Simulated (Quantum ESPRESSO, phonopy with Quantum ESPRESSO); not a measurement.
# CdS (Hawleyite): heat capacity C_V against temperature, fitted and tested on a withheld row

System: CdS (Hawleyite), 1 Cd and 1 S in the cell, space group F-43m. Cell as run: a = 4.074, b = 4.074, c = 4.074 Å, angles 60.0, 60.0, 60.0°, 2 atoms.

Method: DFT LDA, scalar-relativistic, plane waves, GBRV ultrasoft pseudopotentials (Quantum ESPRESSO 7.5). Settings shared by all rows: cutoff 40 Ry, 8×8×8 k-mesh, fixed occupations, 2×2×2 q-mesh, acoustic sum rule “simple”, DOS mesh 14×14×14. These are harmonic frequencies at zero temperature: anharmonic shifts and linewidths and thermal expansion are left out. The q mesh stands for a supercell only 8.1 Å across, so branches between the solved wavevectors are rough.

Harmonic thermodynamic functions per atom, summed over the density of states scaled to three modes an atom; melting is ignored.

Computed values, one withheld:

| temperature (K) | heat capacity C_V (J/mol-atom/K) |
| --- | --- |
| 0 | 0.00 |
| 50 | 8.59 |
| 100 | 14.78 |
| 200 | 21.05 |
| 300 | 23.03 |
| 400 | 23.83 |
| 500 | 24.22 |
| 600 | 24.44 |
| 700 | 24.57 |
| 800 | 24.66 |
| 900 | 24.72 |
| 1000 | ? |

**Question.** Fit the rows given and predict the heat capacity C_V at temperature = 1000 K.

**Law.** At high temperature the harmonic heat capacity approaches 3R as C_V = 3R (1 − Θ²/20T² + b/T⁴), a parabola in 1/T², with Θ the second-moment Debye temperature. Only rows above 0.85 × 3R are used. In symbols, C_V = c0 + c1 w + c2 w², w = 10⁴/T², with heat capacity C_V in J/mol-atom/K.

**Fit.** Least squares on 7 rows gives c0 = 24.9488, c1 = -18.7267 and c2 = 13.1269.

| temperature (K) | w | computed | fit | computed − fit |
| --- | --- | --- | --- | --- |
| 300 | 0.11111 | 23.03 | 23.030 | 0.000 |
| 400 | 0.0625 | 23.83 | 23.830 | 0.000 |
| 500 | 0.04 | 24.22 | 24.221 | -0.001 |
| 600 | 0.027778 | 24.44 | 24.439 | 0.001 |
| 700 | 0.020408 | 24.57 | 24.572 | -0.002 |
| 800 | 0.015625 | 24.66 | 24.659 | 0.001 |
| 900 | 0.012346 | 24.72 | 24.720 | 0.000 |

The intercept, 24.95, stands against 3R = 24.94 J/(mol K). From the linear term, Θ = √(−20 × 10⁴ c1 / c0) = 387 K.

**Prediction.** At temperature = 1000 K, w = 0.01, so the law predicts 24.763 J/mol-atom/K. The computed value is 24.76 J/mol-atom/K, within one unit of its last digit of the prediction. The row lies beyond the fitted rows, so this is an extrapolation. The miss is of the size of the rounding of the printed values.

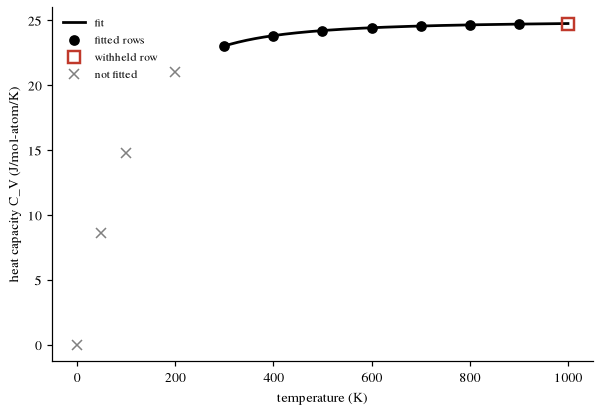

The rows, the fitted law and the withheld row.

Measured cost of this study's runs, whether or not they are used above (LDA, CdS, 2 atoms, k-mesh 8×8×8, cutoff 40 Ry), on shared hosts:

| program | run | q-mesh | hardware | wall time |
| --- | --- | --- | --- | --- |
| Quantum ESPRESSO's pw.x | SCF | – | 4 MPI ranks of Arm Neoverse V2 | 4.2 s |
| Quantum ESPRESSO's ph.x | phonons by linear response | 2×2×2 | 4 MPI ranks of Arm Neoverse V2 | 3.2 min |
| Quantum ESPRESSO's matdyn.x | phonon density of states | 2×2×2 | 1 thread of Arm Neoverse V2 | 2 s |

Each time is that of one step. Some steps read the files of earlier runs, which need not all be listed here.

[Hosts, paths, dates, database ids (printed as entryN), source tags and the programs' standing remarks are cut or masked in the printed files.]
